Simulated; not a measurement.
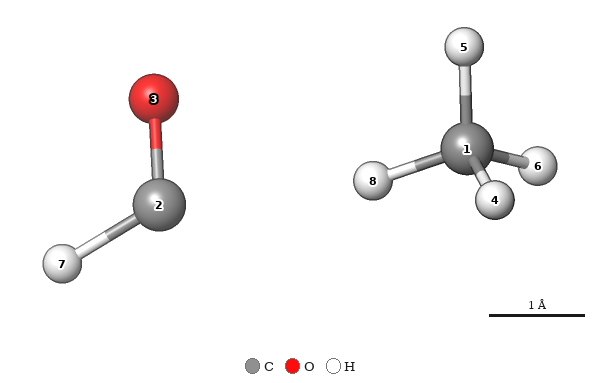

The structure (ball-and-stick view, seen at a tilt; atoms are numbered from 1 in the order of the input).

**Single-point calculation of C2H5O (charge −1)**

- system: C2H5O, charge −1
- method: RKS B3LYP-D4/def2-TZVPPD

The geometry comes from this level: PBE0-D4/def2-TZVPD.

### Input file
```yaml
crystal:
  periodic: [false, false, false]
  atoms:
    - {symbol: C, position_ang: [-0.371517, 1.546671, -0.551415]}
    - {symbol: C, position_ang: [-0.037504, -1.870236, 0.341374]}
    - {symbol: O, position_ang: [0.942296, -1.648986, 1.048157]}
    - {symbol: H, position_ang: [-0.836983, 1.780355, -1.512577]}
    - {symbol: H, position_ang: [0.667403, 1.884469, -0.562726]}
    - {symbol: H, position_ang: [-0.908797, 2.071768, 0.242685]}
    - {symbol: H, position_ang: [-0.306783, -3.057152, 0.361334]}
    - {symbol: H, position_ang: [-0.406017, 0.460615, -0.371131]}
basis:
  gaussian: {orbitals: "def2-TZVPPD.json"}
total_charge: -1
hamiltonian: {xc: {name: B3LYP}, dispersion: d4}
```

Machine: 2 threads of Arm Neoverse V2, 23 GiB of memory available, shared host.

Run as:
```bash
dft run in.yaml --threads 2 --pin off --events-out ev --progress --plain --max-ram 4352MiB
```

### The program's output
```
Functional definition: B3LYP
  name "B3LYP"
  cite "Stephens, Devlin, Chabalowski & Frisch, J. Phys. Chem. 98, 11623 (1994) doi:10.1021/j100096a001"
  cite "Becke, Phys. Rev. A 38, 3098 (1988) doi:10.1103/PhysRevA.38.3098"
  cite "Lee, Yang & Parr, Phys. Rev. B 37, 785 (1988) doi:10.1103/PhysRevB.37.785"
  cite "Vosko, Wilk & Nusair, Can. J. Phys. 58, 1200 (1980) doi:10.1139/p80-159"
  parameter a0 = 0.2
  parameter ax = 0.72
  parameter ac = 0.81
  exchange = (1 - a0 - ax)*slater_x + ax*b88_x + a0*exact_x
  correlation = (1 - ac)*vwn_rpa_c + ac*lyp_c
827 factors; their error is unknown
mean field evaluation 1: about -4199.7512 eV, gradient 3.7e1 eV
mean field evaluation 2: about -4197.8829 eV, gradient 4.4e1 eV
mean field evaluation 4: about -4203.0142 eV, gradient 2.5e0 eV
mean field evaluation 8: about -4203.0146 eV, gradient 5.3e-1 eV
mean field -4203.01493973 eV, -154.4579501293 hartree, gradient 7.7e-5 eV, S^2 0.000000; 0 other end points of the search recorded, 0 dependent functions left out
reference -4203.01523253 eV, -154.4579608896 hartree; 13, 13 occupied and 186, 186 virtual orbitals, 827 factors
Total energy: -4203.14020136 eV, -154.4625534093 hartree
```

### Summary

```json
{"quantity": "outcome", "value": "converged"}
{"quantity": "total energy", "value": "−4203.1402 eV"}
{"quantity": "mean-field energy", "value": "−4203.0152 eV"}
{"quantity": "dispersion energy", "value": "−0.1250 eV"}
{"quantity": "SCF solution under orbital rotations", "value": "stable"}
{"quantity": "wall time", "value": "2.6 s (CPU time 4.8 s)"}
{"quantity": "peak memory", "value": "0.31 GiB"}
```
